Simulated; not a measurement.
# Run report: YInCu4, single-point calculation

YInCu4 (F-43m, 6 atoms in the cell), computed with DFT PBE, scalar-relativistic, plane waves, PAW, no spin polarisation.

The structure derives from a Materials Project entry. It belongs to a series of runs on one base structure; here: Gd -> Y on all its sites, cell and atoms relaxed.

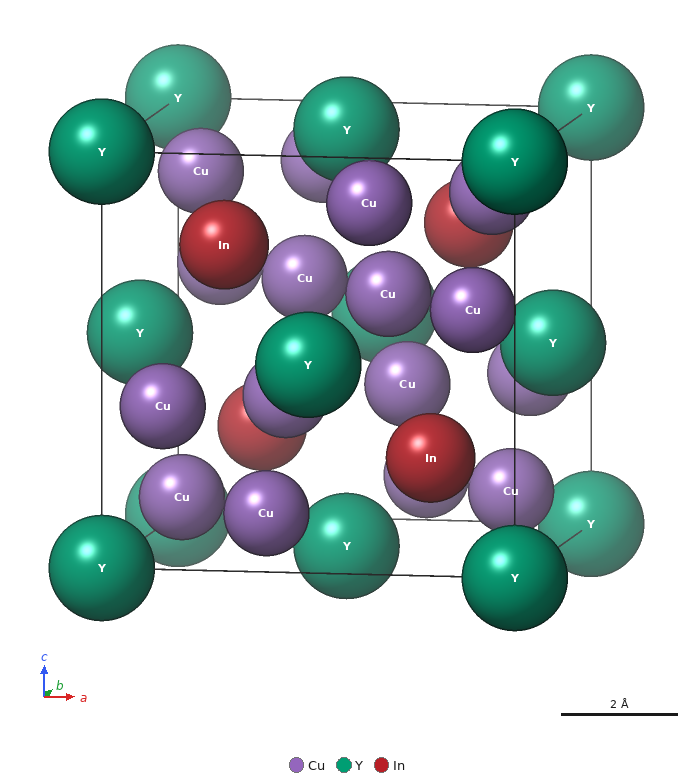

The structure as given in the input (spheres-only view of the cell 4 times as large as that of the calculation, set on its symmetry axes, seen slightly off an axis). An atom can appear more than once, as a periodic image.

Input file
```yaml
crystal:
  lattice:
    - [0.0, 3.6261989132, 3.6261989132]
    - [3.6261989132, 0.0, 3.6261989132]
    - [3.6261989132, 3.6261989132, 0.0]
  atoms:
    - { symbol: Cu, position: [0.6244746835, 0.1265759494, 0.6244746835] }
    - { symbol: Cu, position: [0.6244746835, 0.6244746835, 0.1265759494] }
    - { symbol: Cu, position: [0.6244746835, 0.6244746835, 0.6244746835] }
    - { symbol: Cu, position: [0.1265759494, 0.6244746835, 0.6244746835] }
    - { symbol: "Y", position: [0.0, 0.0, 0.0] }
    - { symbol: In, position: [0.25, 0.25, 0.25] }
basis:
  ecutwfc: 420
kpoints:
  mp_grid: { grid: [4, 4, 4] }
hamiltonian:
  xc: pbe
scf:
  occupations: { method: gaussian, width: 0.1 }
output:
  forces: true
  stress: true
  eigenvalues: true
```

Run on 8 threads of Arm Neoverse V2, 24 GiB of memory available, shared host.

Launch command:
```bash
dft run input.yaml --threads 8 --pin off --max-ram 14336MiB --backend cpu --events-out ev --progress --plain --runs-dir out
```

What the program printed
```
Engine: dft, aarch64-unknown-linux-gnu
Pseudopotentials: kind: paw
Pseudopotential: Cu, paw, valence charge 19, recommended cutoff 420 eV (normal), Cu.paw
Pseudopotential: Y, paw, valence charge 11, recommended cutoff 420 eV (normal), Y.paw
Pseudopotential: In, paw, valence charge 13, recommended cutoff 420 eV (normal), In.paw
Functional definition: PBE
  parameter kappa = 0.804
  parameter beta = 0.06672455060314922
  exchange = pbe_x(kappa = kappa, mu = beta*pi^2/3)
  correlation = pbe_c(beta = beta)
Crystal: 6 atoms, lattice volume = 95.364 Å³
Basis set: ecut = 420 eV, 1837 PW (Γ), exchange–correlation on 72×72×72 points (8 copies of the dense FFT grid, shifted against one another)
Bands: 60, of which v1, the nominal top of the filled ones, is band 50 counted from 1 (49 counted from 0)
Symmetry: 24 space group operations
Space group: F-43m (ITA 216), of the structure as read, at distance tolerance 4.6e-5 Å
k-points: 8 of 64 (time reversal used)
Non-local potential: Cu, projectors of the file, l = 0: 3, l = 1: 2, l = 2: 3, l = 3: 1
Non-local potential: Y, projectors of the file, l = 0: 3, l = 1: 2, l = 2: 2, l = 3: 1
Non-local potential: In, projectors of the file, l = 0: 2, l = 1: 2, l = 2: 2, l = 3: 2
PAW form: soft (Blöchl's): semilocal exchange-correlation on the pseudo side does not see the compensation charge
PAW one-centre angular grid: Cu, 590 points (default); XC on 64 Gauss nodes
PAW one-centre angular grid: Y, 590 points (default); XC on 64 Gauss nodes
PAW one-centre angular grid: In, 590 points (default); XC on 64 Gauss nodes
Initial density: superposition of atomic densities (neutral atoms: chi_scale 0, normalization atom), corrected by the library's trained network
Initial wavefunctions: pseudopotential atomic-orbital guess
Functional: x = pbe(κ = 0.804, μ = 0.2195149727645171), c = pbe(β = 0.06672455060314922)
SCF iter   1: F=—  HF=-35948.976275 eV  |F-HF|=—  |Δ(HF+E_count)|=         —  Δρ=4.52e-3  dr2=2.59e-2  ethr=1.77e-3  ⟨swp⟩=6.0  Hψ=1577  notcnv=0
preconditioner: auto → Resta (q_TF=auto, 2.750 Å⁻¹)  ε∞=9.6  [insulator: Δε(μ)=0.285 eV  Ē_g=10.529 eV  σ=0.100 eV  W_gap=0.50  n_scr=26 (ndim 8)  ℏωp=30.9 eV  f_vac=0.000  D(μ)=1.06/eV (n_scr^D=0)  ε∞_Penn≈9.6]
SCF iter   2: F=—  HF=-35948.973983 eV  |F-HF|=—  |Δ(HF+E_count)|=   2.29e-3  Δρ=1.66e-3  dr2=6.32e-3  ethr=2.59e-5  ⟨swp⟩=2.2  Hψ=751  notcnv=0  defer=1
SCF iter   3: F=—  HF=-35948.972624 eV  |F-HF|=—  |Δ(HF+E_count)|=   1.36e-3  Δρ=1.42e-3  dr2=2.23e-3  ethr=6.32e-6  ⟨swp⟩=2.0  Hψ=647  notcnv=0
automatic band count: iteration 3 solves 58 bands in place of 60: the levels show a gap, and the empty bands left out lie too high to hold charge; the band table lists the bands solved (type scf.n_extra_bands for more)
SCF iter   4: F=—  HF=-35948.972183 eV  |F-HF|=—  |Δ(HF+E_count)|=   4.41e-4  Δρ=2.15e-4  dr2=3.45e-5  ethr=2.23e-6  ⟨swp⟩=2.0  Hψ=624  notcnv=0
SCF iter   5: F=—  HF=-35948.972242 eV  |F-HF|=—  |Δ(HF+E_count)|=   5.95e-5  Δρ=6.23e-5  dr2=2.70e-6  ethr=3.45e-8  ⟨swp⟩=2.1  Hψ=669  notcnv=0
SCF iter   6: F=—  HF=-35948.972242 eV  |F-HF|=—  |Δ(HF+E_count)|=   1.28e-7  Δρ=1.01e-5  dr2=6.47e-8  ethr=1.00e-10  ⟨swp⟩=6.5  Hψ=2169  notcnv=0
SCF iter   7: F=-35948.972242 eV  HF=-35948.972242 eV  |F-HF|=3.36e-9  |Δ(HF+E_count)|=   1.01e-7  Δρ=5.44e-6  dr2=1.81e-8  ethr=6.47e-11  ⟨swp⟩=4.0  Hψ=1461  notcnv=0
SCF 1 converged in 7 iterations: F = -35948.972242 eV  dr2 = 1.81e-8
  greatest PAW one-centre occupation: 1.000 electrons in one spin orbital (limit 2), on the Cu atom at site 3 (counted from 0), in its partial waves of l = 0
```

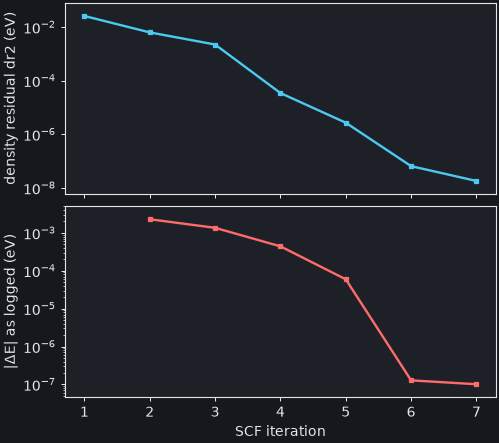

Convergence of the self-consistent field: density residual dr2 and size of the energy change against the SCF iteration. The residual falls at every step.

```
SCF converged after 7 iterations
Free energy (F): -35948.972242 eV
Harris-Foulkes:  -35948.972242 eV  (|F-HF|=3.36e-9)
Internal energy: -35948.966902 eV  (E = F + TS)
E sigma→0 (E₀):  -35948.969572 eV
Entropy (-TS):   -0.005340 eV (-0.890 meV/atom)
Fermi energy:    14.723360 eV
--- Per-component energies (eV) ---
  E_band       = -1639.876737
  E_kinetic    = 1749.982221
  E_local      = -20858.278333  (includes V_loc(G=0)·N_el)
  E_nonlocal   = 1972.262037
  E_hartree    = 9210.374936
  E_xc         = -748.586325
  E_vxc        = -763.026562  (∫ρ·V_xc dr)
  E_paw        = -13630.182407  (= ΣΔE_a)
  E_vpaw       = -2161.552863  (= ΣTr[D̂ρ^β])
  E_aug_tail   = 0.001129  (compensation charges beyond the density's cutoff)
  E_ewald      = -13644.540159
  E_smearing   = -0.005340  (= −TS)
  E_closure    = 0.000000  (closes the sum)
  Σ components = -35948.972242   (vs F -35948.972242, Δ=0.00e0)
--- Forces (eV/Å), atoms counted from 1 ---
  atom   1  Cu    -0.00498123     0.00498123    -0.00498123
  atom   2  Cu    -0.00498123    -0.00498123     0.00498123
  atom   3  Cu     0.00498123     0.00498123     0.00498123
  atom   4  Cu     0.00498123    -0.00498123    -0.00498123
  atom   5  Y      0.00000000    -0.00000000    -0.00000000
  atom   6  In    -0.00000000    -0.00000000     0.00000000
  max |Σ_I F_I| component: 4.80e-17 eV/Å
--- Stress (GPa, compression-positive) ---
        0.522050      -0.000000      -0.000000
       -0.000000       0.522050       0.000000
       -0.000000       0.000000       0.522050
  P = ⅓ Tr σ = 0.5220 GPa (5.220 kbar)
--- Band table (eV; the first three rows and the last of 8) ---
  k-point 0: bands = ["-98.0676", "-98.0589", "-98.0589", "-98.0589", "-55.4660", "-55.4660", "-55.4660", "-55.4641", "-55.4641", "-55.4400", "-55.4350", "-55.4350", "-55.4350", "-55.3599", "-55.3599", "-55.3599", "-27.9783", "-8.0447", "-8.0447", "-8.0447", "0.2748", "0.2748", "0.2748", "0.2840", "0.2840", "5.7006", "9.8101", "10.4887", "10.4887", "10.4887", "10.7706", "10.7706", "10.7706", "11.0824", "11.0824", "12.1749", "12.1749", "12.1749", "12.2365", "12.2365", "12.2703", "12.2703", "12.2703", "12.9597", "12.9597", "12.9597", "13.3941", "13.3941", "13.3941", "13.9577", "14.9124", "14.9124", "15.8430", "17.2730", "17.2730", "17.2730", "20.1531", "20.1531"]
  k-point 1: bands = ["-98.0667", "-98.0598", "-98.0589", "-98.0589", "-55.4650", "-55.4650", "-55.4647", "-55.4605", "-55.4605", "-55.4388", "-55.4388", "-55.4351", "-55.4317", "-55.3695", "-55.3607", "-55.3607", "-27.9780", "-8.0544", "-8.0452", "-8.0452", "0.2662", "0.2723", "0.2723", "0.2858", "0.2858", "6.2974", "9.5125", "10.3860", "10.5594", "10.5594", "10.7336", "10.9523", "10.9523", "11.1918", "11.1918", "11.8693", "11.9339", "11.9339", "12.0712", "12.0712", "12.1531", "12.1629", "12.2565", "12.2565", "12.4970", "12.4970", "12.9597", "13.6641", "13.6641", "13.9831", "15.2350", "15.2350", "16.5460", "17.3956", "17.3956", "17.3977", "19.7795", "19.7795"]
  k-point 2: bands = ["-98.0654", "-98.0611", "-98.0589", "-98.0589", "-55.4649", "-55.4649", "-55.4638", "-55.4521", "-55.4521", "-55.4465", "-55.4465", "-55.4351", "-55.4183", "-55.3838", "-55.3616", "-55.3616", "-27.9776", "-8.0639", "-8.0458", "-8.0458", "0.2562", "0.2741", "0.2741", "0.2835", "0.2835", "7.5783", "8.2274", "10.5001", "10.6651", "10.6651", "10.8718", "11.1106", "11.1106", "11.4203", "11.4696", "11.5279", "11.5279", "11.5950", "11.5950", "11.6471", "11.6471", "12.1510", "12.2390", "12.2390", "12.3401", "12.3401", "12.9596", "13.7968", "13.9458", "13.9458", "15.6999", "15.8118", "15.8118", "16.4263", "16.4263", "19.9741", "20.7841", "20.7841"]
  k-point 7: bands = ["-98.0635", "-98.0629", "-98.0589", "-98.0589", "-55.4625", "-55.4625", "-55.4575", "-55.4574", "-55.4501", "-55.4485", "-55.4427", "-55.4426", "-55.4021", "-55.3980", "-55.3637", "-55.3636", "-27.9774", "-8.0567", "-8.0558", "-8.0497", "0.2607", "0.2631", "0.2681", "0.2845", "0.2869", "8.2450", "9.0791", "9.5041", "10.2898", "10.9850", "11.0991", "11.1043", "11.1282", "11.1744", "11.2313", "11.3943", "11.4490", "11.5588", "11.6520", "11.6522", "11.8363", "12.0454", "12.0617", "12.0711", "12.1056", "12.4730", "12.5022", "12.5980", "12.9410", "14.7236", "15.8143", "16.1479", "16.5048", "16.8676", "18.3326", "19.5430", "19.5758", "21.1210"]
```

Summary

| quantity | value |
| --- | --- |
| outcome | converged |
| space group (tolerance 0.01 Å) | F-43m (216) |
| electrons treated | 100 |
| free energy | −35948.9722 eV |
| Fermi energy | 14.723 eV |
| gap on the k-point mesh | none (metallic) |
| pressure | 0.52 GPa |
| largest force (length of the vector) | 0.009 eV/Å |
| wall time | 0.75 s (CPU time 4.3 s) |
| peak memory | 0.5 GiB |
